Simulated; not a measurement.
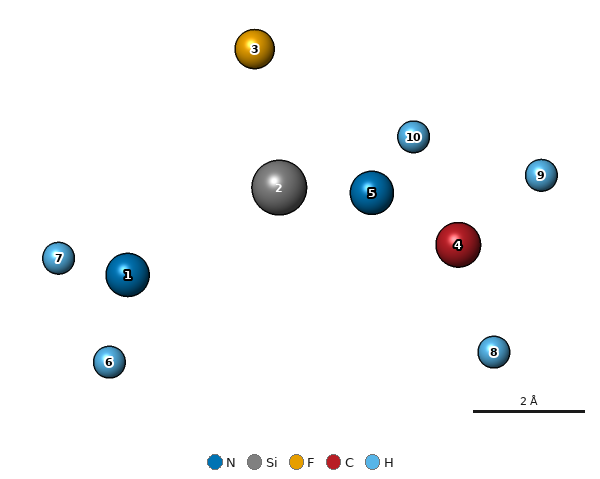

**Figure 1.** The structure as given in the input (ball-and-stick view, seen at a tilt; atoms are numbered from 1 in the order of the input). Sticks are drawn by distance; a stretched bond gets none, so the picture shows separate pieces.

**Single-point calculation, with input and output: CH₅FN₂Si**

System: CH₅FN₂Si, multiplicity 3.
Method: UKS HSE06/def2-SVPD.

Some settings of this run were made unusual or wrong on purpose. The geometry comes from this level: PBE0-D4/def2-TZVP.

What the program printed:
```
Functional definition: HSE06
  name "HSE06"
  cite "Heyd, Scuseria & Ernzerhof, J. Chem. Phys. 118, 8207 (2003) doi:10.1063/1.1564060"
  cite "Krukau, Vydrov, Izmaylov & Scuseria, J. Chem. Phys. 125, 224106 (2006) doi:10.1063/1.2404663"
  cite "Heyd & Scuseria, J. Chem. Phys. 120, 7274 (2004) doi:10.1063/1.1668634"
  cite "Ernzerhof & Perdew, J. Chem. Phys. 109, 3313 (1998) doi:10.1063/1.476928"
  cite "Perdew, Burke & Ernzerhof, Phys. Rev. Lett. 77, 3865 (1996) doi:10.1103/PhysRevLett.77.3865"
  parent pbe
  parameter a = 0.25
  parameter omega = 0.11/bohr
  # The whole range is PBE's own exchange, as in plane waves. The composition of these papers is wPBEh.
  exchange = pbe_x - a*pbe_x_sr(omega) + a*exact_x_sr(omega)
  correlation = pbe_c
1269 factors; their error is unknown
184 factors; integrals over basis functions are off by at most 1.9e-6 eV
mean field evaluation 1: about -14616.1803 eV, gradient 6.2e1 eV
mean field evaluation 2: about -14002.4654 eV, gradient 1.9e2 eV
mean field evaluation 4: about -14444.0855 eV, gradient 1.2e2 eV
mean field evaluation 8: about -14642.2846 eV, gradient 4.3e0 eV
mean field evaluation 16: about -14642.8709 eV, gradient 4.1e-1 eV
mean field evaluation 32: about -14631.2407 eV, gradient 3.8e1 eV
mean field evaluation 64: about -14635.0566 eV, gradient 2.9e1 eV
mean field evaluation 96: about -14637.5855 eV, gradient 1.0e1 eV
mean field evaluation 128: about -14642.7951 eV, gradient 1.3e-1 eV
mean field -14642.90440693 eV, -538.1168116375 hartree, gradient 7.0e-6 eV, S^2 5.822358; 11 other end points of the search recorded, 0 dependent functions left out
reference -14642.90448580 eV, -538.1168145360 hartree; 25, 23 occupied and 122, 124 virtual orbitals, 1269 factors
Total energy: -14642.90448580 eV, -538.1168145360 hartree
```

This output came from the following input.

Input file:
```yaml
crystal:
  periodic: [false, false, false]
  atoms:
    - {symbol: N, position_ang: [-2.713853, 1.833230, 1.242542]}
    - {symbol: Si, position_ang: [0.047780, 0.982415, -0.081113]}
    - {symbol: F, position_ang: [1.221202, 3.553333, -1.119831]}
    - {symbol: C, position_ang: [1.115340, -1.934761, -1.543330]}
    - {symbol: N, position_ang: [1.760906, -1.315230, 1.192474]}
    - {symbol: H, position_ang: [-3.781252, 0.610289, 2.226463]}
    - {symbol: H, position_ang: [-3.615898, 3.438296, 0.778894]}
    - {symbol: H, position_ang: [0.011309, -3.655008, -1.782213]}
    - {symbol: H, position_ang: [2.683630, -1.828331, -2.879155]}
    - {symbol: H, position_ang: [3.428059, -1.780800, 1.970937]}
basis:
  gaussian: {orbitals: def2-SVPD, nuclear_model: gaussian}
magnetization: {spin_polarized: true, initial_magnetization: 2}
hamiltonian: {xc: {name: HSE06}}
```

Run as:
```bash
dft run in.yaml --threads 4 --pin off --events-out ev --progress --plain --max-ram 10444MiB
```

Outcome:

```json
{"quantity": "outcome", "value": "converged"}
{"quantity": "total energy", "value": "−14642.9045 eV"}
{"quantity": "⟨S²⟩", "value": "5.822"}
{"quantity": "SCF solution under orbital rotations", "value": "stable"}
{"quantity": "hardware", "value": "4 threads of Intel Xeon, 15 GiB of memory available, shared host"}
{"quantity": "wall time", "value": "17 s (CPU time 61 s)"}
{"quantity": "peak memory", "value": "0.65 GiB"}
```

A setting was made wrong on purpose: the coordinates are scaled as if typed in the wrong unit. The run converged all the same; its numbers are those of the faulty input and shouldn't be used. ⟨S²⟩ is 5.82 against 2.00 for a pure state: the solution is spin-contaminated.
